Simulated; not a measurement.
# CdF2: one candidate structure, part 2 of 3

Where does CdF2 go from the start given, structure listed in a database for this formula (Pnma, No. 62)?

DFT PBE, scalar-relativistic, plane waves, PAW. Earlier steps stand in the parts before.

**3. Rough relaxation on the coarse mesh**

The input, input.yaml:

```yaml
crystal:
  lattice:
    - [5.84457349, 0.0, 0.0]
    - [0.0, 3.56021466, 0.0]
    - [0.0, 0.0, 6.95001352]
  atoms:
    - { symbol: Cd, position: [0.74667176, 0.25, 0.10912441] }
    - { symbol: Cd, position: [0.24667176, 0.25, 0.39087559] }
    - { symbol: Cd, position: [0.25332824, 0.75, 0.89087559] }
    - { symbol: Cd, position: [0.75332824, 0.75, 0.60912441] }
    - { symbol: F, position: [0.64165268, 0.25, 0.42197555] }
    - { symbol: F, position: [0.14165268, 0.25, 0.07802445] }
    - { symbol: F, position: [0.35834732, 0.75, 0.57802445] }
    - { symbol: F, position: [0.85834732, 0.75, 0.92197555] }
    - { symbol: F, position: [0.51571392, 0.25, 0.83643524] }
    - { symbol: F, position: [0.01571392, 0.25, 0.66356476] }
    - { symbol: F, position: [0.48428608, 0.75, 0.16356476] }
    - { symbol: F, position: [0.98428608, 0.75, 0.33643524] }
basis:
  ecutwfc: 420
kpoints:
  mp_grid: { grid: [4, 6, 4] }
hamiltonian:
  xc: pbe
scf:
  occupations: { method: gaussian, width: 0.1 }
  lower_state_search: "off"
output:
  forces: true
  stress: true
  eigenvalues: true
relax:
  adjacent_minimum: "off"
  f_tol: 0.04
  max_steps: 70
  cell: { stress_tol: 0.4 }
```

Started as:

```console
dft run input.yaml --threads 1 --pin off --max-ram 2560MiB --backend cpu --events-out ev --progress --plain --runs-dir out
```

Output:

```text
Warning: RAYON_NUM_THREADS=1 ignored (pool sized by the plan → 1); use --threads N
Engine: dft, aarch64-unknown-linux-gnu
Pseudopotentials: kind: paw
Pseudopotential: Cd, paw, valence charge 20, recommended cutoff 420 eV (normal), Cd.paw
Pseudopotential: F, paw, valence charge 7, recommended cutoff 420 eV (normal), F.paw
Functional definition: PBE
  parameter kappa = 0.804
  parameter beta = 0.06672455060314922
  exchange = pbe_x(kappa = kappa, mu = beta*pi^2/3)
  correlation = pbe_c(beta = beta)
Crystal: 12 atoms, lattice volume = 144.615 Å³
Basis set: ecut = 420 eV, 2843 PW (Γ), exchange–correlation on 80×48×96 points (8 copies of the dense FFT grid, shifted against one another)
Bands: 82, of which v1, the nominal top of the filled ones, is band 68 counted from 1 (67 counted from 0)
Symmetry: 8 space group operations
Space group: Pnma (ITA 62), of the structure as read, at distance tolerance 5.2e-5 Å
k-points: 36 of 96
Non-local potential: Cd, projectors of the file, l = 0: 3, l = 1: 2, l = 2: 2, l = 3: 1
Non-local potential: F, projectors of the file, l = 0: 2, l = 1: 2, l = 2: 1
PAW form: soft (Blöchl's): semilocal exchange-correlation on the pseudo side does not see the compensation charge
PAW one-centre angular grid: Cd, 590 points (default); XC on 64 Gauss nodes
PAW one-centre angular grid: F, 110 points (default); XC on 64 Gauss nodes
Initial density: superposition of atomic densities (neutral atoms: chi_scale 0, normalization atom), corrected by the library's trained network
Initial wavefunctions: pseudopotential atomic-orbital guess
Functional: x = pbe(κ = 0.804, μ = 0.2195149727645171), c = pbe(β = 0.06672455060314922)
SCF iter   1: F=—  HF=-39487.962658 eV  |F-HF|=—  |Δ(HF+E_count)|=         —  Δρ=1.63e-3  dr2=1.67e-3  ethr=1.77e-3  ⟨swp⟩=4.8  Hψ=9550  notcnv=0  defer=90
preconditioner: auto → Resta (q_TF=auto, 2.701 Å⁻¹)  ε∞=4.7  [insulator: Δε(μ)=2.966 eV  Ē_g=16.263 eV  σ=0.100 eV  W_gap=1.00  n_scr=42 (ndim 8)  ℏωp=31.5 eV  f_vac=0.031  D(μ)=0.00/eV (n_scr^D=0)  ε∞_Penn≈4.7]
SCF iter   2: F=—  HF=-39487.965093 eV  |F-HF|=—  |Δ(HF+E_count)|=   2.43e-3  Δρ=8.42e-4  dr2=3.71e-4  ethr=1.22e-6  ⟨swp⟩=2.6  Hψ=5439  notcnv=0  defer=134
SCF iter   3: F=—  HF=-39487.965505 eV  |F-HF|=—  |Δ(HF+E_count)|=   4.13e-4  Δρ=2.80e-4  dr2=7.42e-5  ethr=2.72e-7  ⟨swp⟩=2.0  Hψ=4326  notcnv=0  defer=134
SCF iter   4: F=—  HF=-39487.965577 eV  |F-HF|=—  |Δ(HF+E_count)|=   7.17e-5  Δρ=1.18e-4  dr2=1.34e-5  ethr=5.46e-8  ⟨swp⟩=2.0  Hψ=4326  notcnv=0  defer=134
SCF iter   5: F=—  HF=-39487.965578 eV  |F-HF|=—  |Δ(HF+E_count)|=   5.97e-7  Δρ=3.09e-5  dr2=1.38e-6  ethr=9.85e-9  ⟨swp⟩=2.0  Hψ=4326  notcnv=0  defer=134
SCF iter   6: F=—  HF=-39487.965579 eV  |F-HF|=—  |Δ(HF+E_count)|=   1.01e-6  Δρ=1.47e-5  dr2=2.09e-7  ethr=1.02e-9  ⟨swp⟩=2.0  Hψ=4470  notcnv=0  defer=134
SCF iter   7: F=-39487.965579 eV  HF=-39487.965579 eV  |F-HF|=8.18e-9  |Δ(HF+E_count)|=   7.33e-9  Δρ=3.51e-6  dr2=1.12e-8  ethr=7.35e-11  ⟨swp⟩=8.7  Hψ=12853  notcnv=0
SCF 1 converged in 7 iterations: F = -39487.965579 eV  dr2 = 1.12e-8
relax step   1: F+E_penalty+E_count = -39487.96557869 eV  Δ(F+E_penalty+E_count) = +0.000e0 eV  max|allowed force component| = 5.064e-2 eV/Å  Δτ_max = 0.0000 Å  P = +5.304 GPa  Ω = 144.615 Å³  (7 SCF iters, dr2 threshold 1.00e-7 eV, accepted)
Crystal: 12 atoms, lattice volume = 152.323 Å³
Basis set: ecut = 420 eV, 2989 PW (Γ), exchange–correlation on 80×48×96 points (8 copies of the dense FFT grid, shifted against one another)
Initial density: handed on by an earlier stage of this run
Initial wavefunctions: those handed on with the density
iter 1 solved again at ethr=9.85e-5 eV; its pass at ethr=3.10e-3 eV (dr2=1.34e-1 eV) is discarded
SCF iter   1: F=—  HF=-39488.093876 eV  |F-HF|=—  |Δ(HF+E_count)|=         —  Δρ=8.95e-3  dr2=1.32e-1  ethr=9.85e-5  ⟨swp⟩=1.3  Hψ=12182  notcnv=0
preconditioner: auto → Resta (q_TF=auto, 2.677 Å⁻¹)  ε∞=4.8  [insulator: Δε(μ)=2.885 eV  Ē_g=15.843 eV  σ=0.100 eV  W_gap=1.00  n_scr=44 (ndim 8)  ℏωp=30.7 eV  f_vac=0.050  D(μ)=0.00/eV (n_scr^D=0)  ε∞_Penn≈4.8]
SCF iter   2: F=—  HF=-39488.052113 eV  |F-HF|=—  |Δ(HF+E_count)|=   4.18e-2  Δρ=4.56e-3  dr2=2.57e-2  ethr=9.73e-5  ⟨swp⟩=2.0  Hψ=4519  notcnv=0
SCF iter   3: F=—  HF=-39488.042581 eV  |F-HF|=—  |Δ(HF+E_count)|=   9.53e-3  Δρ=1.58e-3  dr2=4.31e-3  ethr=1.89e-5  ⟨swp⟩=2.0  Hψ=4543  notcnv=0
SCF iter   4: F=—  HF=-39488.041362 eV  |F-HF|=—  |Δ(HF+E_count)|=   1.22e-3  Δρ=5.90e-4  dr2=4.19e-4  ethr=3.17e-6  ⟨swp⟩=2.7  Hψ=4769  notcnv=0
SCF iter   5: F=—  HF=-39488.041294 eV  |F-HF|=—  |Δ(HF+E_count)|=   6.80e-5  Δρ=2.49e-4  dr2=6.18e-5  ethr=3.08e-7  ⟨swp⟩=2.0  Hψ=4458  notcnv=0
SCF iter   6: F=—  HF=-39488.041308 eV  |F-HF|=—  |Δ(HF+E_count)|=   1.42e-5  Δρ=1.16e-4  dr2=1.15e-5  ethr=4.55e-8  ⟨swp⟩=2.0  Hψ=4470  notcnv=0
SCF iter   7: F=—  HF=-39488.041312 eV  |F-HF|=—  |Δ(HF+E_count)|=   3.80e-6  Δρ=3.41e-5  dr2=1.32e-6  ethr=8.48e-9  ⟨swp⟩=2.0  Hψ=4470  notcnv=0
SCF iter   8: F=-39488.041313 eV  HF=-39488.041313 eV  |F-HF|=1.22e-7  |Δ(HF+E_count)|=   1.45e-6  Δρ=7.02e-6  dr2=6.92e-8  ethr=8.82e-10  ⟨swp⟩=7.2  Hψ=12127  notcnv=0
SCF 2 converged in 8 iterations: F = -39488.041313 eV  dr2 = 6.92e-8
relax step   2: F+E_penalty+E_count = -39488.04131312 eV  Δ(F+E_penalty+E_count) = -7.573e-2 eV  max|allowed force component| = 1.193e-1 eV/Å  Δτ_max = 0.0380 Å  P = -0.504 GPa  Ω = 152.323 Å³  energy of the carried Pulay correction = -3.328e-2 eV  (8 SCF iters, dr2 threshold 1.20e-6 eV, accepted)
Crystal: 12 atoms, lattice volume = 151.900 Å³
Basis set: ecut = 420 eV, 2965 PW (Γ), exchange–correlation on 80×48×96 points (8 copies of the dense FFT grid, shifted against one another)
iter 1 solved again at ethr=1.74e-5 eV; its pass at ethr=3.10e-3 eV (dr2=2.37e-2 eV) is discarded
SCF iter   1: F=—  HF=-39488.061458 eV  |F-HF|=—  |Δ(HF+E_count)|=         —  Δρ=4.50e-3  dr2=2.63e-2  ethr=1.74e-5  ⟨swp⟩=3.0  Hψ=11148  notcnv=0
preconditioner: auto → Resta (q_TF=auto, 2.678 Å⁻¹)  ε∞=4.7  [insulator: Δε(μ)=2.790 eV  Ē_g=15.878 eV  σ=0.100 eV  W_gap=1.00  n_scr=44 (ndim 8)  ℏωp=30.7 eV  f_vac=0.041  D(μ)=0.00/eV (n_scr^D=0)  ε∞_Penn≈4.7]
SCF iter   2: F=—  HF=-39488.053173 eV  |F-HF|=—  |Δ(HF+E_count)|=   8.28e-3  Δρ=2.07e-3  dr2=5.17e-3  ethr=1.74e-5  ⟨swp⟩=2.0  Hψ=3673  notcnv=0
SCF iter   3: F=—  HF=-39488.051329 eV  |F-HF|=—  |Δ(HF+E_count)|=   1.84e-3  Δρ=5.77e-4  dr2=2.54e-4  ethr=3.80e-6  ⟨swp⟩=2.0  Hψ=4536  notcnv=0
SCF iter   4: F=—  HF=-39488.051273 eV  |F-HF|=—  |Δ(HF+E_count)|=   5.68e-5  Δρ=2.23e-4  dr2=3.69e-5  ethr=1.87e-7  ⟨swp⟩=2.0  Hψ=4680  notcnv=0
SCF iter   5: F=—  HF=-39488.051271 eV  |F-HF|=—  |Δ(HF+E_count)|=   1.93e-6  Δρ=1.03e-4  dr2=7.26e-6  ethr=2.71e-8  ⟨swp⟩=2.0  Hψ=3489  notcnv=0
SCF iter   6: F=-39488.051270 eV  HF=-39488.051270 eV  |F-HF|=2.41e-7  |Δ(HF+E_count)|=   8.09e-7  Δρ=2.67e-5  dr2=5.89e-7  ethr=8.82e-10  ⟨swp⟩=3.0  Hψ=10583  notcnv=0
SCF 3 converged in 6 iterations: F = -39488.051270 eV  dr2 = 5.89e-7
relax step   3: F+E_penalty+E_count = -39488.05126967 eV  Δ(F+E_penalty+E_count) = -9.957e-3 eV  max|allowed force component| = 7.176e-2 eV/Å  Δτ_max = 0.0155 Å  P = -0.223 GPa  Ω = 151.900 Å³  energy of the carried Pulay correction = -3.150e-2 eV  (6 SCF iters, dr2 threshold 1.20e-6 eV, accepted)
[... 11 lines left out ...]
relax step   4: F+E_penalty+E_count = -39488.06143373 eV  Δ(F+E_penalty+E_count) = -1.016e-2 eV  max|allowed force component| = 3.005e-2 eV/Å  Δτ_max = 0.0428 Å  P = +0.166 GPa  Ω = 152.739 Å³  energy of the carried Pulay correction = -3.503e-2 eV  (6 SCF iters, dr2 threshold 8.25e-7 eV, accepted)
[... 11 lines left out ...]
relax step   5: F+E_penalty+E_count = -39488.11108740 eV  Δ(F+E_penalty+E_count) = -4.965e-2 eV  max|allowed force component| = 3.018e-2 eV/Å  Δτ_max = 0.0000 Å  P = +0.756 GPa  Ω = 152.739 Å³  stress off target by 9.58e-1 GPa  SCF on the basis re-selected at this cell (its energy is not comparable with the rows above)  (6 SCF iters)
[... 13 lines left out ...]
relax step   6: F+E_penalty+E_count = -39488.11241888 eV  Δ(F+E_penalty+E_count) = -1.331e-3 eV  max|allowed force component| = 1.419e-2 eV/Å  Δτ_max = 0.0452 Å  P = +0.065 GPa  Ω = 154.893 Å³  energy of the carried Pulay correction = -9.549e-3 eV  (7 SCF iters, dr2 threshold 1.20e-6 eV, accepted)
iter 1 solved again at ethr=1.59e-7 eV; its pass at ethr=3.10e-3 eV (dr2=2.16e-4 eV) is discarded
SCF iter   1: F=—  HF=-39488.123913 eV  |F-HF|=—  |Δ(HF+E_count)|=         —  Δρ=2.13e-4  dr2=1.00e-5  ethr=1.59e-7  ⟨swp⟩=3.0  Hψ=16743  notcnv=0
preconditioner: auto → Resta (q_TF=auto, 2.670 Å⁻¹)  ε∞=4.7  [insulator: Δε(μ)=2.806 eV  Ē_g=15.774 eV  σ=0.100 eV  W_gap=1.00  n_scr=44 (ndim 8)  ℏωp=30.4 eV  f_vac=0.059  D(μ)=0.00/eV (n_scr^D=0)  ε∞_Penn≈4.7]
SCF iter   2: F=—  HF=-39488.123160 eV  |F-HF|=—  |Δ(HF+E_count)|=   7.53e-4  Δρ=9.80e-5  dr2=2.89e-6  ethr=7.39e-9  ⟨swp⟩=2.0  Hψ=4824  notcnv=0
SCF iter   3: F=—  HF=-39488.123173 eV  |F-HF|=—  |Δ(HF+E_count)|=   1.27e-5  Δρ=4.34e-5  dr2=4.21e-7  ethr=2.13e-9  ⟨swp⟩=2.3  Hψ=4034  notcnv=0
SCF iter   4: F=—  HF=-39488.123176 eV  |F-HF|=—  |Δ(HF+E_count)|=   2.72e-6  Δρ=5.12e-6  dr2=2.53e-8  ethr=3.10e-10  ⟨swp⟩=2.0  Hψ=4824  notcnv=0
SCF iter   5: F=-39488.123176 eV  HF=-39488.123176 eV  |F-HF|=2.25e-9  |Δ(HF+E_count)|=   1.44e-9  Δρ=1.71e-6  dr2=4.86e-9  ethr=5.65e-12  ⟨swp⟩=4.3  Hψ=9166  notcnv=0
SCF 7 converged in 5 iterations: F = -39488.123176 eV  dr2 = 4.86e-9
relax step   7: F+E_penalty+E_count = -39488.12317570 eV  Δ(F+E_penalty+E_count) = -1.076e-2 eV  max|allowed force component| = 1.474e-2 eV/Å  Δτ_max = 0.0000 Å  P = +0.122 GPa  Ω = 154.893 Å³  stress off target by 1.97e-1 GPa  SCF on the basis re-selected at this cell (its energy is not comparable with the rows above)  (5 SCF iters)
basis re-selected at this cell: Δ(F+E_penalty+E_count) = -1.076e-2 eV, ΔP = +0.056 GPa vs the last step (what re-selecting the basis moved, of the pressure what is left beyond the Pulay correction that the steps carried, after the strain that the cell walked since its last selection, with what the two solves' SCF thresholds leave and, on support functions, any second-order correction that the steps lacked; it is no measure of the basis error at this ecutwfc). This SCF's stress stands 1.97e-1 GPa from its target on what of the cell is left free (relax.cell.stress_tol is 4.00e-1 GPa) and its largest allowed force component is 1.47e-2 eV/Å (relax.f_tol is 4.00e-2 eV/Å): within both
SCF converged after 5 iterations
Free energy (F): -39488.123176 eV
Harris-Foulkes:  -39488.123176 eV  (|F-HF|=2.25e-9)
Internal energy: -39488.123176 eV  (E = F + TS)
E sigma→0 (E₀):  -39488.123176 eV
Fermi energy:    7.783212 eV
--- Per-component energies (eV) ---
  E_band       = -1915.427213
  E_kinetic    = 3667.847028
  E_local      = -16334.497989  (includes V_loc(G=0)·N_el)
  E_nonlocal   = 735.316958
  E_hartree    = 7211.119255
  E_xc         = -1339.273123
  E_vxc        = -1696.531086  (∫ρ·V_xc dr)
  E_paw        = -17949.964013  (= ΣΔE_a)
  E_vpaw       = -2709.819286  (= ΣTr[D̂ρ^β])
  E_aug_tail   = 0.016509  (compensation charges beyond the density's cutoff)
  E_ewald      = -15478.687800
  E_smearing   = -0.000000  (= −TS)
  E_closure    = 0.000000  (closes the sum)
  Σ components = -39488.123176   (vs F -39488.123176, Δ=0.00e0)
--- Forces (eV/Å), atoms counted from 1 ---
  atom   1  Cd    -0.00593798    -0.00000000    -0.00839481
  atom   2  Cd    -0.00593798    -0.00000000     0.00839481
  atom   3  Cd     0.00593798     0.00000000     0.00839481
  atom   4  Cd     0.00593798     0.00000000    -0.00839481
  atom   5  F     -0.01474104    -0.00000000     0.01029354
  atom   6  F     -0.01474104    -0.00000000    -0.01029354
  atom   7  F      0.01474104     0.00000000    -0.01029354
  atom   8  F      0.01474104     0.00000000     0.01029354
  atom   9  F     -0.00255933     0.00000000     0.01076026
  atom  10  F     -0.00255933    -0.00000000    -0.01076026
  atom  11  F      0.00255933    -0.00000000    -0.01076026
  atom  12  F      0.00255933     0.00000000     0.01076026
  max |Σ_I F_I| component: 1.73e-18 eV/Å
--- Stress (GPa, compression-positive) ---
       -0.001062       0.000000      -0.000000
        0.000000       0.169405       0.000000
       -0.000000       0.000000       0.196649
  P = ⅓ Tr σ = 0.1217 GPa (1.217 kbar)
--- Band table (eV; the first three rows and the last of 36) ---
  k-point 0: bands = ["-92.0968", "-92.0967", "-92.0967", "-92.0966", "-53.2073", "-53.2068", "-53.2061", "-53.2057", "-53.2021", "-53.2018", "-53.2014", "-53.2014", "-53.1884", "-53.1875", "-53.1871", "-53.1868", "-14.1048", "-13.8622", "-13.6337", "-13.6163", "-13.3430", "-13.2164", "-13.1398", "-13.0980", "1.1118", "1.1669", "1.1803", "1.2098", "1.3136", "1.3860", "1.4762", "1.5409", "1.6251", "1.7237", "1.7519", "1.7546", "1.8102", "1.8191", "1.8605", "1.9049", "1.9695", "1.9970", "2.0009", "2.0329", "3.2254", "3.4089", "3.4173", "4.0224", "4.4353", "4.5371", "4.7238", "4.8954", "4.9018", "5.1878", "5.2808", "5.7015", "5.7551", "5.8342", "5.8413", "5.8704", "5.9183", "5.9279", "5.9860", "6.0820", "6.1404", "6.1872", "6.2215", "6.3255", "9.1844", "12.8513", "13.0448", "13.5758", "15.6879", "16.4184", "17.3875", "17.7520", "18.4758", "19.3823", "19.9115", "20.2112", "20.3900", "20.4441"]
  k-point 1: bands = ["-92.0968", "-92.0967", "-92.0967", "-92.0966", "-53.2073", "-53.2069", "-53.2060", "-53.2057", "-53.2021", "-53.2019", "-53.2014", "-53.2014", "-53.1883", "-53.1877", "-53.1870", "-53.1868", "-14.0745", "-13.9045", "-13.6339", "-13.6199", "-13.3157", "-13.2304", "-13.1329", "-13.1025", "1.1097", "1.1468", "1.2051", "1.2442", "1.3420", "1.4188", "1.4363", "1.4561", "1.6058", "1.6597", "1.6910", "1.7851", "1.8574", "1.8581", "1.8637", "1.9189", "1.9523", "1.9913", "1.9942", "2.0250", "3.1581", "3.3629", "3.8146", "4.1775", "4.4039", "4.4443", "4.7353", "4.9584", "4.9597", "4.9764", "5.3590", "5.4247", "5.5564", "5.7653", "5.7755", "5.8776", "5.9945", "6.0008", "6.0675", "6.0799", "6.1375", "6.1907", "6.2069", "6.3065", "9.6548", "11.8965", "13.5327", "13.6130", "15.8983", "16.8588", "17.2299", "17.5321", "18.4095", "18.8921", "20.2092", "20.2258", "20.3049", "20.6245"]
  k-point 2: bands = ["-92.0967", "-92.0967", "-92.0966", "-92.0966", "-53.2071", "-53.2071", "-53.2059", "-53.2059", "-53.2020", "-53.2020", "-53.2014", "-53.2014", "-53.1880", "-53.1880", "-53.1869", "-53.1869", "-13.9953", "-13.9953", "-13.6281", "-13.6281", "-13.2672", "-13.2672", "-13.1165", "-13.1165", "1.1155", "1.1155", "1.3041", "1.3041", "1.3255", "1.3255", "1.4409", "1.4409", "1.5652", "1.5652", "1.7512", "1.7512", "1.8416", "1.8416", "1.9364", "1.9364", "1.9667", "1.9667", "1.9982", "1.9982", "3.2472", "3.2472", "4.3306", "4.3306", "4.5472", "4.5472", "4.5691", "4.5691", "4.8606", "4.8606", "5.3330", "5.3330", "5.5501", "5.5501", "5.8971", "5.8971", "6.0092", "6.0092", "6.0623", "6.0623", "6.1597", "6.1597", "6.2642", "6.2642", "10.7009", "10.7009", "13.6594", "13.6594", "16.4679", "16.4679", "17.7688", "17.7688", "18.0508", "18.0508", "20.2273", "20.2273", "20.7012", "20.7012"]
  k-point 35: bands = ["-92.0966", "-92.0966", "-92.0966", "-92.0966", "-53.2065", "-53.2065", "-53.2065", "-53.2065", "-53.2035", "-53.2035", "-53.2035", "-53.2035", "-53.1873", "-53.1873", "-53.1873", "-53.1873", "-13.7222", "-13.7222", "-13.7222", "-13.7222", "-13.2418", "-13.2418", "-13.2418", "-13.2418", "1.2411", "1.2411", "1.2411", "1.2411", "1.4057", "1.4057", "1.4057", "1.4057", "1.7896", "1.7896", "1.7896", "1.7896", "1.9560", "1.9560", "1.9560", "1.9560", "2.0373", "2.0373", "2.0373", "2.0373", "3.4433", "3.4433", "3.4433", "3.4433", "4.3092", "4.3092", "4.3092", "4.3092", "4.9862", "4.9862", "4.9862", "4.9862", "5.5603", "5.5603", "5.5603", "5.5603", "5.9843", "5.9843", "5.9843", "5.9843", "6.2922", "6.2922", "6.2922", "6.2922", "13.4799", "13.4799", "13.4799", "13.4799", "16.0340", "16.0340", "16.0340", "16.0340", "19.0134", "19.0134", "19.0134", "19.0134", "20.2495", "20.2495"]
--- Relaxed structure (5 steps of the walk, 5 accepted, 2 SCFs on fresh bases) ---
  F+E_penalty+E_count = -39488.12317570 eV   max|allowed force component| = 1.474e-2 eV/Å   (the final SCF, on the basis selected at the relaxed cell)
  cell:  # Å, volume = 154.8930 Å³
    - [5.8795935868939475, -1.2867226319852237e-33, -1.1861942999559463e-17]
    - [-7.838068557748029e-34, 3.6780820409419754, -5.225226354612289e-34]
    - [-1.41055056218324e-17, -1.0200338259832825e-33, 7.1624719370072905]
  atoms:
    - { symbol: Cd, position: [0.7431801883350806, 0.25, 0.09778021249243668] }
    - { symbol: Cd, position: [0.24318018833508062, 0.25, 0.4022197875075633] }
    - { symbol: Cd, position: [0.25681981166491946, 0.75, 0.9022197875075634] }
    - { symbol: Cd, position: [0.7568198116649195, 0.75, 0.5977802124924365] }
    - { symbol: F, position: [0.6355060944558436, 0.25, 0.41099436273325374] }
    - { symbol: F, position: [0.1355060944558435, 0.25, 0.08900563726674615] }
    - { symbol: F, position: [0.36449390554415645, 0.75, 0.5890056372667463] }
    - { symbol: F, position: [0.8644939055441567, 0.75, 0.9109943627332537] }
    - { symbol: F, position: [0.5004659178334941, 0.25, 0.8460586673467634] }
    - { symbol: F, position: [0.0004659178334941291, 0.25, 0.6539413326532365] }
    - { symbol: F, position: [0.499534082166506, 0.75, 0.15394133265323645] }
    - { symbol: F, position: [0.9995340821665061, 0.75, 0.34605866734676355] }
```

It took 2.9 min on 1 thread of Arm Neoverse V2, shared host; peak memory 0.6 GiB.

The steps of the relaxation:

| step | energy from step 1 (eV/cell) | largest force component (eV/Å) | pressure (GPa) | volume (Å³) |
| --- | --- | --- | --- | --- |
| 1 | 0.0000 | 0.0506 | 5.30 | 144.62 |
| 2 | -0.0757 | 0.1193 | -0.50 | 152.32 |
| 3 | -0.0857 | 0.0718 | -0.22 | 151.90 |
| 4 | -0.0959 | 0.0301 | 0.17 | 152.74 |
| 5 | -0.1455 | 0.0302 | 0.76 | 152.74 |
| 6 | -0.1468 | 0.0142 | 0.07 | 154.89 |
| 7 | -0.1576 | 0.0147 | 0.12 | 154.89 |

Step 1 is the start. Steps 5, 7 each repeat the geometry before them on a plane-wave basis chosen anew, so the energy can jump there without any move.

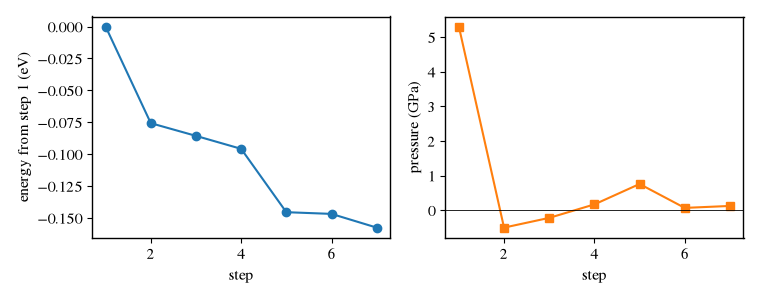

Energy and pressure along the relaxation.

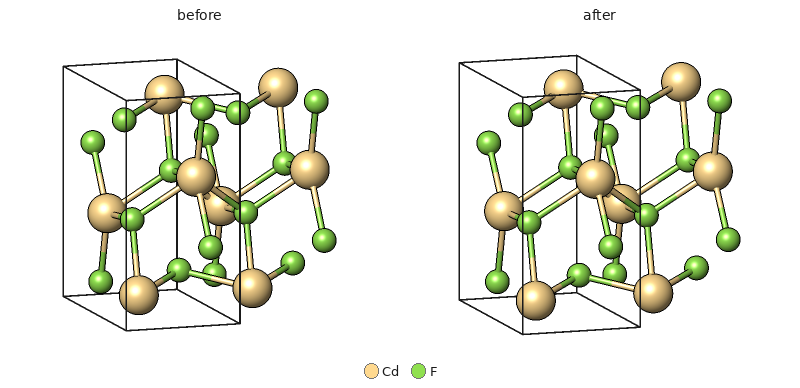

The structure before (left) and after (right) the relaxation, drawn at the same scale.

|  | before | after | change |
| --- | --- | --- | --- |
| a (Å) | 5.845 | 5.880 | +0.6 % |
| b (Å) | 3.560 | 3.678 | +3.3 % |
| c (Å) | 6.950 | 7.162 | +3.1 % |
| volume (Å³/atom) | 12.05 | 12.91 | +7.1 % |
| shortest distance (Å) | 2.259 | 2.299 | +1.8 % |
| space group (0.01 Å) | Pnma | Pnma | same |

The run keeps the 8 symmetry operations of the start, so it could not have lowered the symmetry.

(Part 2 of 3 ends here.)
